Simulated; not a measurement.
# Relaxation around Nb on the Y site in YF₃

Nb on the Y site in YF₃, a crystal with space group Pnma: charge state +1, in a supercell of 64 atoms whose total spin moment was set to 1 μB. The atoms were relaxed with PBEsol.

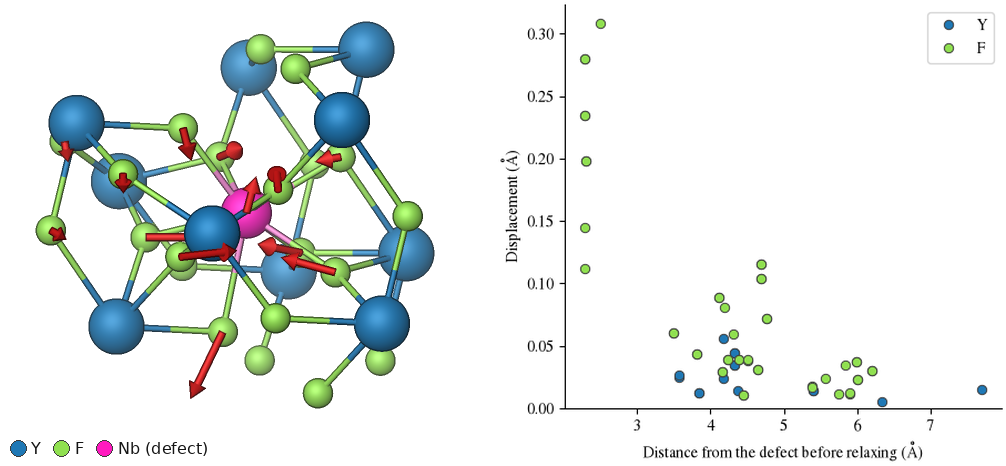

Left: the surroundings of the defect before relaxing, with arrows 5 times as long as the displacements. Right: how far each other atom moves.

The nearest neighbours of the Nb atom are nine F. Some of them move toward it and others away: F from 2.28–2.50 Å to 2.06–2.96 Å. Nb itself leaves the site's centre by 0.16 Å. The largest displacement of another atom is 0.31 Å; beyond 4.4 Å, half the shortest distance between a defect and its periodic image, no atom moves by more than 0.12 Å.

Run time: 2.3 min on 4 threads of Arm Neoverse V2, shared host (relaxation of atoms, PBEsol, spin-polarised, Y15NbF48, 64 atoms, charge +1, k-mesh 1×1×1, cutoff 420 eV).
